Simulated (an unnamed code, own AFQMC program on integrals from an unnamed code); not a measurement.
# CHAl (singlet): quantum Monte Carlo beside coupled cluster, 6-31G, part 2 of 3

unnamed code, Gaussian basis, and an in-house AFQMC program on its integrals; all values are calculated; 6-31G, frozen cores. Earlier steps stand in the parts before.

### 13 CCSD(T) on RHF

in.yaml reads:

```yaml
crystal:
  periodic: [false, false, false]
  atoms:
    - {symbol: Al, position_ang: [0.000000, 0.033682, 0.621048]}
    - {symbol: C, position_ang: [0.000000, -0.124908, -1.222629]}
    - {symbol: H, position_ang: [0.000000, 0.586788, -2.055880]}
basis:
  gaussian: {orbitals: def2-TZVPP}
magnetization: {spin_polarized: false}
correlation: {method: ccsd_t, electrons: outside_noble_gas}
```

Command:

```sh
dft run in.yaml --threads 1 --pin off --events-out ev --progress --plain --max-ram 1843MiB
```

Log, shortened:

```text
Functional definition: HF
  name "HF"
  cite "Fock, Z. Phys. 61, 126 (1930) doi:10.1007/BF01340294"
  parent pbe
[...]
530 factors; integrals over basis functions are off by at most 9.6e-4 eV
[...]
mean field -7624.73179289 eV, -280.2037251599 hartree, gradient 7.7e-7 eV, S^2 0.000000; 9 other end points of the search recorded, 0 dependent functions left out; unrestricted orbitals would lower it
[...]
6 core orbitals not correlated: weight in the atoms' cores, before any rotation towards them, 1.000 or more for the frozen orbitals, at most 0.000 for the correlated occupied ones
reference -7624.58844842 eV, -280.1984573476 hartree; 4, 4 occupied and 77, 77 virtual orbitals, 530 factors
second order -5.17879765 eV of doubles, -0.00000000 eV of singles
cycle   1  -6.24286311 eV  change   -6.1e-7 eV  update   3.1e-6
perturbative correction -0.43775582 eV, -0.0160872296 hartree
Total energy: -7631.26906734 eV, -280.4439655649 hartree
```

Wall time 12 s (1 thread of Arm Neoverse V1, shared host).

From the report: correlation -6.6806 eV; T1 0.093; largest double amplitude 0.14.

### 14 CCSD(T) on RHF

in.yaml, as its differences from that of step 13:

```diff
@@ -7,3 +7,3 @@
 basis:
-  gaussian: {orbitals: def2-TZVPP}
+  gaussian: {orbitals: "def2-QZVPP.json"}
 magnetization: {spin_polarized: false}
```

Launched as before.

Log, shortened:

```text
Functional definition: HF
  name "HF"
  cite "Fock, Z. Phys. 61, 126 (1930) doi:10.1007/BF01340294"
  parent pbe
[...]
928 factors; integrals over basis functions are off by at most 1.1e-3 eV
[...]
mean field -7624.96100524 eV, -280.2121485584 hartree, gradient 1.4e-6 eV, S^2 0.000000; 9 other end points of the search recorded, 0 dependent functions left out; unrestricted orbitals would lower it
[...]
6 core orbitals not correlated: weight in the atoms' cores, before any rotation towards them, 1.000 or more for the frozen orbitals, at most 0.000 for the correlated occupied ones
reference -7624.81503593 eV, -280.2067842853 hartree; 4, 4 occupied and 147, 147 virtual orbitals, 928 factors
second order -5.55013468 eV of doubles, -0.00000000 eV of singles
cycle   1  -6.51246430 eV  change    3.3e-7 eV  update   4.4e-6
perturbative correction -0.46848663 eV, -0.0172165662 hartree
Total energy: -7631.79598686 eV, -280.4633295001 hartree
```

Wall time 75 s (1 thread of Arm Neoverse V1, shared host); peak memory 1.1 GiB.

From the report: correlation -6.9810 eV; T1 0.093; largest double amplitude 0.13.

### 15 Phaseless AFQMC, CISD trial on RHF

It reads the integrals that the CCSD(T) run on this determinant wrote.

Command:

```sh
afqmc ham --method phaseless --trial cisd --walkers 200 --populations 1 --least-time 40 --time-step 0.005 --steps-per-block 50 --equilibration-blocks 28 --max-blocks 300 --target-error 0.00034 --factor-cut 1e-05 --seed 9842 --release-times 0.24,0.51,0.99,1.62,2.4 --release-step 0.03 --release-every 4 --taylor-order 6
```

Log:

```text
orbitals 18  electrons 4 4  factors 109 of 297
reference energy -280.13772545 Eh
CCSD correlation -0.14507988 Eh in 17 cycles, weight of the determinant in the CISD state 0.6266
energy of the start -280.282805 Eh
 block  time / (1/Eh)  mean weight  energy / Eh
     1     0.250  1.0002  -280.281592
     2     0.500  0.9998  -280.281808
     3     0.750  1.0001  -280.282593
     4     1.000  0.9998  -280.284008
     5     1.250  1.0003  -280.283219
     6     1.500  0.9997  -280.284421
     7     1.750  1.0002  -280.286831
     8     2.000  1.0004  -280.286661
     9     2.250  1.0000  -280.286028
    10     2.500  1.0003  -280.286026
    17     4.250  1.0000  -280.289074
    25     6.250  1.0000  -280.291033
    33     8.250  1.0010  -280.287835
    41    10.250  1.0002  -280.285877
    49    12.250  0.9998  -280.293038
    57    14.250  0.9994  -280.290599
    65    16.250  0.9995  -280.281714
    73    18.250  1.0010  -280.300676
    81    20.250  0.9998  -280.286328
    89    22.250  1.0000  -280.295924
    97    24.250  0.9996  -280.288149
   105    26.250  1.0003  -280.282688
   113    28.250  1.0010  -280.285305
   121    30.250  1.0009  -280.285683
   129    32.250  0.9978  -280.287444
   137    34.250  0.9998  -280.286790
   145    36.250  1.0003  -280.291276
   153    38.250  1.0010  -280.294306
   161    40.250  0.9999  -280.284447
   169    42.250  0.9996  -280.290394
   177    44.250  0.9999  -280.297634
   185    46.250  1.0003  -280.289624
   193    48.250  1.0006  -280.286900
   201    50.250  1.0004  -280.290993
   209    52.250  0.9999  -280.293775
   217    54.250  1.0004  -280.292919
   225    56.250  1.0006  -280.294485
   233    58.250  1.0009  -280.300186
   241    60.250  1.0002  -280.288961
   249    62.250  1.0001  -280.293639
   257    64.250  1.0000  -280.291237
   265    66.250  1.0010  -280.290470
   273    68.250  0.9998  -280.289869
   281    70.250  1.0003  -280.289288
   289    72.250  1.0005  -280.291692
   297    74.250  1.0001  -280.294293
   305    76.250  0.9999  -280.292703
   313    78.250  1.0008  -280.293352
   321    80.250  0.9963  -280.291701
blocks merged  error / Eh  count
     1  0.000251  300
     2  0.000313  150
     4  0.000373  75
     8  0.000397  37
    16  0.000448  18
    32  0.000427  9
released: time / (1/Eh)  energy / Eh  error  mean overlap
  0.24  -280.291008  0.000524  1.0017
  0.51  -280.291764  0.000542  1.0052
  0.99  -280.292457  0.000456  1.0060
  1.62  -280.292736  0.000569  1.0118
  2.40  -280.293308  0.000552  1.0084
energy -280.290504 +/- 0.000448 Eh
```

Hardware: 1 thread of Arm Neoverse V1, shared host.

Energy -7627.0932 ± 0.0122 eV. Caveats: constraint bias not in the error.

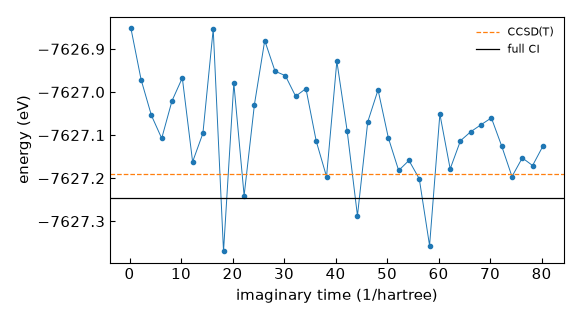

Block energies along the walk.

### 16 Phaseless AFQMC, single-determinant trial on RHF

It reads the integrals that the CCSD(T) run on this determinant wrote.

Command:

```sh
afqmc ham --method phaseless --trial hf --walkers 400 --populations 1 --least-time 40 --time-step 0.005 --steps-per-block 20 --equilibration-blocks 112 --max-blocks 600 --target-error 0.00102 --factor-cut 1e-05 --seed 4428 --taylor-order 6
```

Log:

```text
orbitals 18  electrons 4 4  factors 109 of 297
reference energy -280.13772545 Eh
CCSD correlation -0.14507988 Eh in 17 cycles, weight of the determinant in the CISD state 0.6266
energy of the start -280.137725 Eh
 block  time / (1/Eh)  mean weight  energy / Eh
     1     0.100  0.9998  -280.155465
     2     0.200  0.9997  -280.166862
     3     0.300  0.9999  -280.180247
     4     0.400  1.0007  -280.191790
     5     0.500  1.0005  -280.198876
     6     0.600  1.0011  -280.205581
     7     0.700  1.0006  -280.214143
     8     0.800  1.0010  -280.220109
     9     0.900  1.0003  -280.218805
    10     1.000  1.0006  -280.224195
    18     1.800  1.0005  -280.255912
    35     3.500  1.0006  -280.265369
    52     5.200  1.0007  -280.273500
    69     6.900  0.9999  -280.275859
    86     8.600  0.9996  -280.269164
   103    10.300  1.0003  -280.270514
   120    12.000  0.9998  -280.283656
   137    13.700  1.0001  -280.275095
   154    15.400  1.0002  -280.289461
   171    17.100  1.0005  -280.287552
   188    18.800  0.9996  -280.285005
   205    20.500  1.0001  -280.321218
   222    22.200  1.0005  -280.281850
   239    23.900  1.0008  -280.289166
   256    25.600  1.0004  -280.280259
   273    27.300  1.0000  -280.271917
   290    29.000  0.9998  -280.301376
   307    30.700  0.9998  -280.267925
   324    32.400  0.9997  -280.277960
   341    34.100  0.9999  -280.288410
   358    35.800  1.0000  -280.290989
   375    37.500  1.0006  -280.267732
   392    39.200  1.0004  -280.277612
   409    40.900  1.0003  -280.288535
   426    42.600  1.0002  -280.276303
   443    44.300  1.0002  -280.278936
   460    46.000  1.0002  -280.295555
   477    47.700  1.0001  -280.281367
   494    49.400  0.9998  -280.282946
   511    51.100  1.0006  -280.298299
   528    52.800  1.0003  -280.329442
   545    54.500  0.9987  -280.280882
   562    56.200  1.0003  -280.296915
   579    57.900  0.9994  -280.297301
   596    59.600  1.0000  -280.295836
   613    61.300  1.0002  -280.283352
   630    63.000  0.9997  -280.280963
   647    64.700  0.9995  -280.276259
   664    66.400  1.0001  -280.281078
   681    68.100  0.9996  -280.282536
   698    69.800  1.0004  -280.279453
blocks merged  error / Eh  count
     1  0.000491  600
     2  0.000650  300
     4  0.000849  150
     8  0.001084  75
    16  0.001306  37
    32  0.001648  18
    64  0.002057  9
energy -280.285218 +/- 0.001648 Eh
```

Hardware: 1 thread of Arm Neoverse V1, shared host.

Energy -7626.9493 ± 0.0449 eV. The run doesn't count as converged. Caveats: constraint bias not in the error; error not settled; halves of the run differ; error above the target. The error still grows with block length (0.0355 to 0.0560 eV), so the bar may be too small.

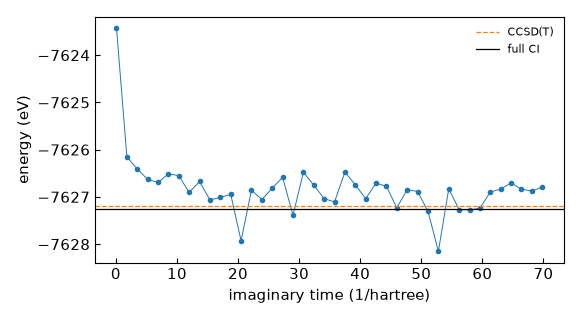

Block energies along the walk.

### 17 Free-projection AFQMC, CISD trial on RHF

It reads the integrals that the CCSD(T) run on this determinant wrote.

Command:

```sh
afqmc ham --method free --trial cisd --walkers 200 --time-step 0.03 --max-blocks 80 --target-error 0.00034 --factor-cut 1e-05 --seed 14 --times 0,0.3,0.6,1.2,1.8,2.4,3.6,4.8,6 --taylor-order 8
```

Log:

```text
orbitals 18  electrons 4 4  factors 109 of 297
reference energy -280.13772545 Eh
CCSD correlation -0.14507988 Eh in 17 cycles, weight of the determinant in the CISD state 0.6266
repeat  energy at the last time / Eh  error
    10  -280.294311  0.003125
    20  -280.296329  0.001830
    30  -280.295149  0.001617
    40  -280.294191  0.001251
    50  -280.293284  0.001075
    60  -280.293658  0.000989
    70  -280.293184  0.000883
    80  -280.293758  0.000853
time / (1/Eh)  energy / Eh  error  mean overlap
  0.00  -280.283464  0.000468  1.6019
  0.30  -280.286442  0.000370  1.6078
  0.60  -280.288075  0.000382  1.6115
  1.20  -280.291033  0.000346  1.6133
  1.80  -280.292424  0.000327  1.6030
  2.40  -280.292823  0.000416  1.6105
  3.60  -280.293993  0.000528  1.6256
  4.80  -280.293587  0.000732  1.6555
  6.00  -280.293758  0.000853  1.6939
energy -280.293758 +/- 0.000853 Eh
```

Hardware: 1 thread of Arm Neoverse V1, shared host.

Energy -7627.1817 ± 0.0232 eV. Caveats: remainder of the start not in the error; error above the target.

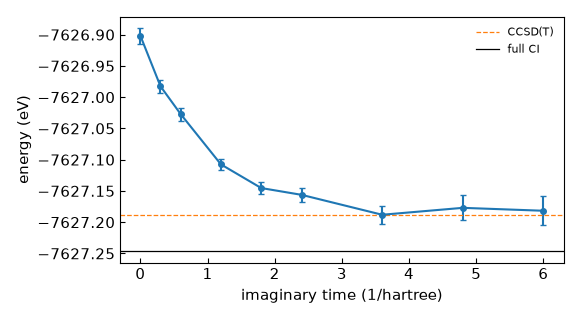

Energy against projection time, with error bars.

### 18 Phaseless AFQMC, first-order trial on RHF (settings varied)

It reads the integrals that the CCSD(T) run on this determinant wrote.

Command:

```sh
afqmc ham --method phaseless --trial mp1 --walkers 10 --populations 1 --least-time 40 --time-step 0.04 --steps-per-block 25 --equilibration-blocks 10 --max-blocks 5 --target-error 0.00068 --factor-cut 1e-05 --seed 3000 --release-times 0.2,0.4 --release-step 0.1 --release-every 1 --taylor-order 6
```

Log:

```text
orbitals 18  electrons 4 4  factors 109 of 297
reference energy -280.13772545 Eh
CCSD correlation -0.14507988 Eh in 17 cycles, weight of the determinant in the CISD state 0.6266
energy of the start -280.237875 Eh
 block  time / (1/Eh)  mean weight  energy / Eh
     1     1.000  0.9813  -280.249741
     2     2.000  0.9950  -280.257626
     3     3.000  1.0186  -280.259388
     4     4.000  1.0083  -280.272165
     5     5.000  0.9929  -280.263643
     6     6.000  1.0132  -280.272492
     7     7.000  0.9919  -280.283523
     8     8.000  0.9875  -280.273911
     9     9.000  0.9903  -280.280064
    10    10.000  1.0277  -280.332968
    11    11.000  0.9999  -280.303478
    12    12.000  1.0038  -280.295499
    13    13.000  0.9189  -280.266885
    14    14.000  1.0316  -280.295483
    15    15.000  1.0054  -280.301697
no energy: too few blocks
```

No energy. The run doesn't count as converged.

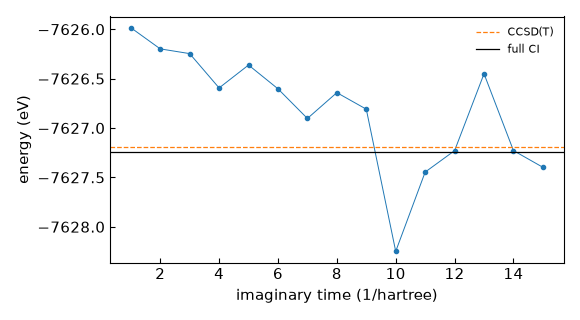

Block energies along the walk.

### 19 UHF

in.yaml, as its differences from that of step 14:

```diff
@@ -7,4 +7,5 @@
 basis:
-  gaussian: {orbitals: "def2-QZVPP.json"}
-magnetization: {spin_polarized: false}
-correlation: {method: ccsd_t, electrons: outside_noble_gas}
+  gaussian: {orbitals: 6-31G}
+magnetization: {spin_polarized: true, initial_magnetization: 0}
+hamiltonian: {xc: hf}
+output: {orbitals: {seedname: orbitals}}
```

Command:

```sh
dft run in.yaml --threads 1 --pin off --events-out ev --progress --plain --max-ram 1843MiB
```

Log, shortened:

```text
Functional definition: HF
  name "HF"
  cite "Fock, Z. Phys. 61, 126 (1930) doi:10.1007/BF01340294"
  parent pbe
[...]
297 factors; integrals over basis functions are off by at most 2.7e-4 eV
[...]
mean field -7624.39076480 eV, -280.1911926088 hartree, gradient 8.7e-6 eV, S^2 1.174930; 12 other end points of the search recorded, 0 dependent functions left out
reference -7624.39076480 eV, -280.1911926088 hartree; 10, 10 occupied and 14, 14 virtual orbitals, 297 factors
Total energy: -7624.39076480 eV, -280.1911926088 hartree
```

Run time: 0.54 s. Hardware: 1 thread of Arm Neoverse V1, shared host.

From the report: ⟨S²⟩ of the determinant 1.175 (pure singlet: 0.00). The determinant is far from a pure spin state, so its energy mixes those of several spin states (harmless only where they are near-degenerate, as at dissociation).

### 20 CCSD(T) on UHF

in.yaml, as its differences from that of step 19:

```diff
@@ -9,3 +9,2 @@
 magnetization: {spin_polarized: true, initial_magnetization: 0}
-hamiltonian: {xc: hf}
-output: {orbitals: {seedname: orbitals}}
+correlation: {method: ccsd_t, electrons: outside_noble_gas, hamiltonian_folder: ham}
```

The command is unchanged.

Log, shortened:

```text
Functional definition: HF
  name "HF"
  cite "Fock, Z. Phys. 61, 126 (1930) doi:10.1007/BF01340294"
  parent pbe
[...]
297 factors; integrals over basis functions are off by at most 2.7e-4 eV
[...]
mean field -7624.39076480 eV, -280.1911926088 hartree, gradient 6.7e-8 eV, S^2 1.174930; 29 other end points of the search recorded, 0 dependent functions left out
determinant -7624.39076480 eV, -280.1911926088 hartree, with singles and doubles -7627.45073751 eV, -280.3036445318 hartree
[...]
second order -2.09234591 eV of doubles, -0.00000000 eV of singles
cycle   1  -3.18692633 eV  change   -4.3e-6 eV  update   4.1e-6
[...]
cycle   4  -3.18693979 eV  change   -1.6e-6 eV  update   1.3e-6
perturbative correction -0.20639119 eV, -0.0075847363 hartree
WARN: in the space of 8 natural orbitals, full CI finds another state of this spin 0.161 eV below this run's state, or below the method's energy where it doesn't find this run's state
WARN: the results are in doubt because among natural orbitals full CI differs from the method by +0.901 eV
Total energy: -7627.76752548 eV, -280.3152862748 hartree
In doubt: among natural orbitals full CI differs from the method by +0.901 eV
```

It took 3.7 s on 1 thread of Arm Neoverse V1, shared host.

From the report: ⟨S²⟩ of the determinant 1.173 (pure singlet: 0.00); correlation -3.3933 eV; T1 0.047; largest double amplitude 0.20. The determinant is far from a pure spin state, so its energy mixes those of several spin states (harmless only where they are near-degenerate, as at dissociation). Mind the lines of doubt at the end of the log.

This run also writes the integrals to the folder ham.

(Part 2 of 3 ends here.)
